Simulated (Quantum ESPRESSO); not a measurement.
## Run report: Ti3Cd, geometry relaxation

The run: geometry relaxation of Ti3Cd (P1, 4 atoms in the cell). Method and program: Kohn-Sham DFT of a periodic cell, PBE with D3(BJ), GBRV 1.5 PBE, no spin polarisation (Quantum ESPRESSO 7.5).

The structure derives from a Materials Project entry.

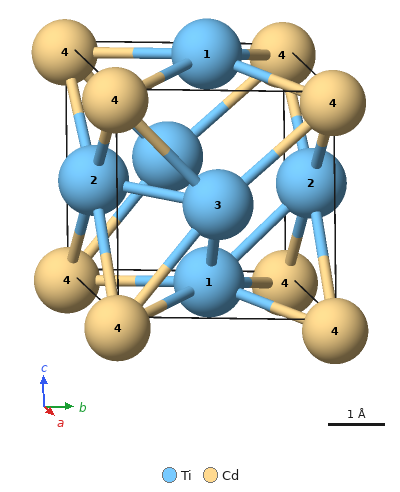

**Figure 1.** The structure as given in the input (ball-and-stick view of the cell of the calculation, set on other vectors, seen slightly off an axis; atoms are numbered from 1 in the order of the input). An atom can appear more than once, as a periodic image.

Input file
```python
import numpy as np
from ase.calculators.espresso import Espresso, EspressoProfile
from ase.io import read

atoms = read('POSCAR')

input_data = {
    'control': {'calculation': 'scf', 'prefix': 'pwscf', 'outdir': './tmp', 'tprnfor': True, 'tstress': True, 'disk_io': 'low'},
    'system': {'ecutwfc': 45.0, 'ecutrho': 360.0, 'nbnd': 33, 'occupations': 'smearing', 'smearing': 'fd', 'degauss': 0.00734986, 'vdw_corr': 'grimme-d3', 'dftd3_version': 4},
    'electrons': {'conv_thr': 8e-10, 'electron_maxstep': 120, 'mixing_beta': 0.5},
}
pseudopotentials = {'Cd': 'cd_pbe_v1.uspp.F.UPF', 'Ti': 'ti_pbe_v1.4.uspp.F.UPF'}
profile = EspressoProfile(command='pw.x', pseudo_dir='pseudo')
dft = Espresso(profile=profile, input_data=input_data, pseudopotentials=pseudopotentials, kpts=(3, 3, 3), koffset=(0, 0, 0))
atoms.calc = dft

from ase.optimize import BFGSLineSearch
done = BFGSLineSearch(atoms, trajectory='opt.traj').run(fmax=0.02, steps=30)
print('converged', done)
print(f'energy {atoms.get_potential_energy():.8f} eV')
print('forces (eV/A)')
print(np.round(atoms.get_forces(), 6))
print('stress (eV/A^3, Voigt)')
print(np.round(atoms.get_stress(), 8))
print(f'Fermi level {dft.get_fermi_level():.4f} eV')
```

File POSCAR
```
Ti3Cd
1.0
    4.1744488800      0.1798647800      0.0777315400
    0.1798647800      4.1019406600     -0.1002900700
    0.0777315400     -0.1002900700      3.6167285800
Ti Cd
3 1
Direct
    0.9424906700      0.5312527700      0.5084068300
    0.5050091300      0.0068961100      0.5027946200
    0.5097441000      0.4729161100      0.9590278200
    0.0427561000      0.9889350200      0.0297707300
```

Machine: 1 thread of Intel Xeon (Granite Rapids), 16 GiB of memory available, shared host.

Launched with:
```bash
OMP_NUM_THREADS=1 python run.py
```

Log
```
Step[ FC]          Energy          fmax
BFGSLineSearch:    0[  0]    -6429.188755       2.3170
BFGSLineSearch:    1[  1]    -6429.713031       1.2355
BFGSLineSearch:    2[  3]    -6429.790275       0.2545
BFGSLineSearch:    3[  5]    -6429.805598       0.1463
BFGSLineSearch:    4[  7]    -6429.807345       0.0319
BFGSLineSearch:    5[  8]    -6429.807500       0.0129
converged True
energy -6429.80750026 eV
forces (eV/A)
[[-0.000573 -0.010096 -0.002962]
 [-0.004495  0.007838  0.009163]
 [ 0.001137  0.000713 -0.001042]
 [ 0.00393   0.001544 -0.005159]]
stress (eV/A^3, Voigt)
[-0.08610666 -0.09995523 -0.11970296 -0.02396942  0.01462717  0.0364178 ]
Fermi level 15.6504 eV
```

Trajectory as extended XYZ (Å, eV, eV/Å), 6 frames, from step=0 to step=5
```
4
Lattice="4.1744 0.1799 0.0777 0.1799 4.1019 -0.1003 0.0777 -0.1003 3.6167" Properties=species:S:1:pos:R:3:forces:R:3 step=0 energy=-6429.18876
Ti    4.0695    2.2977    1.8588    1.7315  -1.4438  -0.5347
Ti    2.1485    0.0687    1.8570    0.3886  -0.1232  -0.3811
Ti    2.2875    1.9354    3.4607   -0.7909   0.5951   1.6693
Cd    0.3587    4.0613    0.0118   -1.3292   0.9720  -0.7535
4
Lattice="4.1744 0.1799 0.0777 0.1799 4.1019 -0.1003 0.0777 -0.1003 3.6167" Properties=species:S:1:pos:R:3:forces:R:3 step=1 energy=-6429.71303
Ti    4.2189    2.1731    1.8126    0.4368   0.5814   0.6395
Ti    2.1820    0.0581    1.8241   -0.2566  -0.1831   0.4037
Ti    2.2192    1.9867    3.6048   -0.0153   0.3844  -0.1016
Cd    0.2439    4.1452   -0.0532   -0.1649  -0.7827  -0.9416
4
Lattice="4.1744 0.1799 0.0777 0.1799 4.1019 -0.1003 0.0777 -0.1003 3.6167" Properties=species:S:1:pos:R:3:forces:R:3 step=2 energy=-6429.79028
Ti    4.2645    2.1875    1.8414    0.1238  -0.0288  -0.0247
Ti    2.1726    0.0464    1.8418   -0.1887  -0.0014   0.0006
Ti    2.2086    2.0154    3.6198    0.2351   0.0267  -0.0937
Cd    0.2184    4.1138   -0.1147   -0.1702   0.0035   0.1178
4
Lattice="4.1744 0.1799 0.0777 0.1799 4.1019 -0.1003 0.0777 -0.1003 3.6167" Properties=species:S:1:pos:R:3:forces:R:3 step=3 energy=-6429.80560
Ti    4.2976    2.1848    1.8424    0.0364  -0.0059  -0.0726
Ti    2.1342    0.0438    1.8455   -0.0751  -0.0533  -0.0210
Ti    2.2519    2.0263    3.6047   -0.0571   0.1307   0.0326
Cd    0.1803    4.1082   -0.1043    0.0958  -0.0715   0.0610
4
Lattice="4.1744 0.1799 0.0777 0.1799 4.1019 -0.1003 0.0777 -0.1003 3.6167" Properties=species:S:1:pos:R:3:forces:R:3 step=4 energy=-6429.80735
Ti    4.3038    2.1840    1.8378   -0.0089  -0.0188  -0.0092
Ti    2.1251    0.0401    1.8445    0.0232  -0.0141   0.0168
Ti    2.2533    2.0359    3.6051    0.0064   0.0284   0.0015
Cd    0.1820    4.1031   -0.0991   -0.0207   0.0045  -0.0091
4
Lattice="4.1744 0.1799 0.0777 0.1799 4.1019 -0.1003 0.0777 -0.1003 3.6167" Properties=species:S:1:pos:R:3:forces:R:3 step=5 energy=-6429.80750
Ti    4.3038    2.1821    1.8367   -0.0006  -0.0101  -0.0030
Ti    2.1262    0.0383    1.8462   -0.0045   0.0078   0.0092
Ti    2.2542    2.0398    3.6052    0.0011   0.0007  -0.0010
Cd    0.1798    4.1028   -0.0998    0.0039   0.0015  -0.0052
```

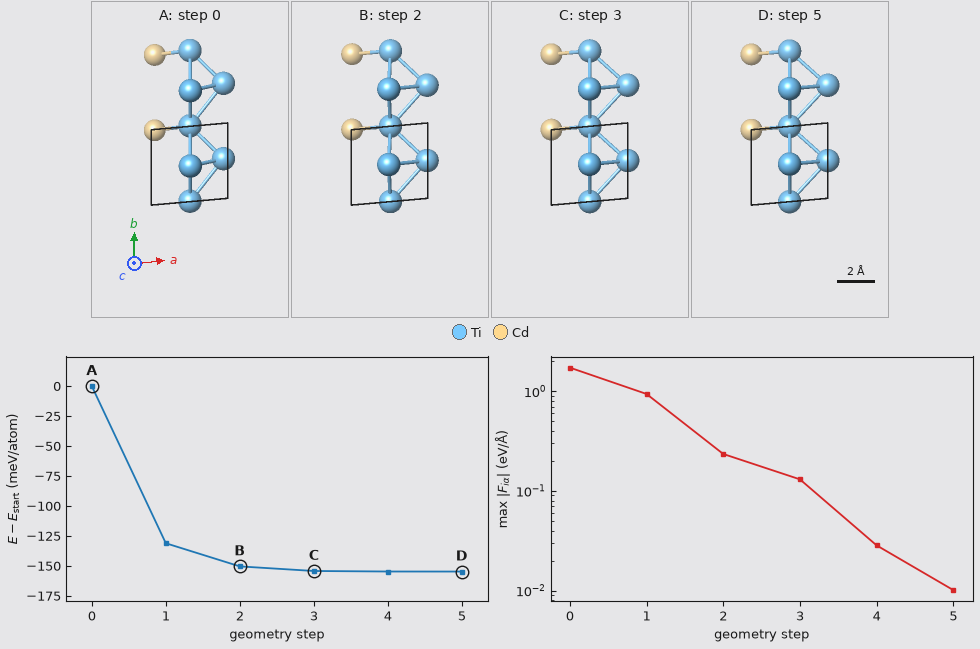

**Figure 2.** Frames of the relaxation (ball-and-stick view of the cell of the calculation, repeated 1 × 2 × 1, along the c axis) above the curves, on which the letters mark them (steps are counted from 0).

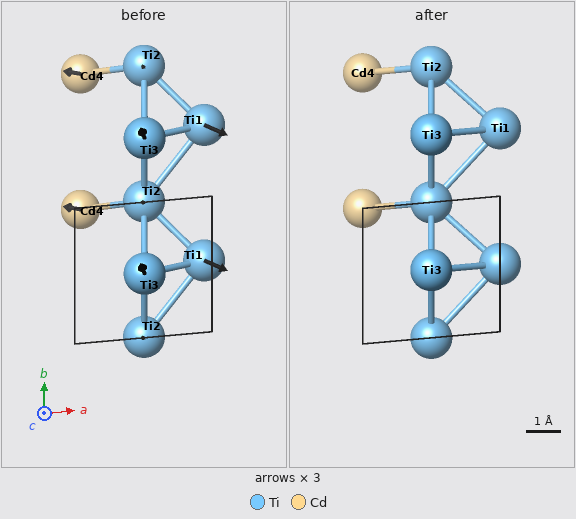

**Figure 3.** Before (left) and after (right) the relaxation, at one scale (ball-and-stick view of the cell of the calculation, repeated 1 × 2 × 1, along the c axis). The black arrows give the displacements, magnified 3 times. The largest move is that of Ti1, 0.26 Å. By element the largest moves are Ti 0.26 Å, Cd 0.21 Å. The cell doesn't change. Among the contacts that change: Ti1–Ti3 3.019 → 2.710 Å, Ti1–Ti2 3.047 → 2.802 Å, Ti2–Ti3 2.869 → 2.666 Å, Ti1–Cd4 3.004 → 2.806 Å. The space group (tolerance 0.01 Å) goes from P1 (No. 1) to P-1 (No. 2). After 5 geometry steps the energy has fallen by 155 meV per atom. Largest force component: 1.7 eV/Å at the start, 0.01 eV/Å at the end. (Atoms are counted from 1 in the order of the input.)

Results in brief

```json
{"quantity": "outcome", "value": "converged"}
{"quantity": "space group (tolerance 0.01 Å)", "value": "P1 (1) → P-1 (2)"}
{"quantity": "electrons treated", "value": "48"}
{"quantity": "free energy", "value": "−6429.8081 eV"}
{"quantity": "Fermi energy", "value": "15.650 eV"}
{"quantity": "gap on the k-point mesh", "value": "none (metallic)"}
{"quantity": "pressure", "value": "16.33 GPa"}
{"quantity": "final volume", "value": "61.74 Å³"}
{"quantity": "largest force (length of the vector) at the end", "value": "0.013 eV/Å"}
{"quantity": "final cell", "value": "a = 4.179 Å, b = 4.107 Å, c = 3.619 Å, α = 92.93°, β = 87.77°, γ = 85.05°"}
{"quantity": "wall time", "value": "5.1 min"}
{"quantity": "peak memory", "value": "0.22 GiB"}
```

Remarks

Further notes kept with the run: negative rho. Points of doubt noted for this run: coarse mesh. The k-point mesh is coarse for a cell of this size, so the results may not be converged.
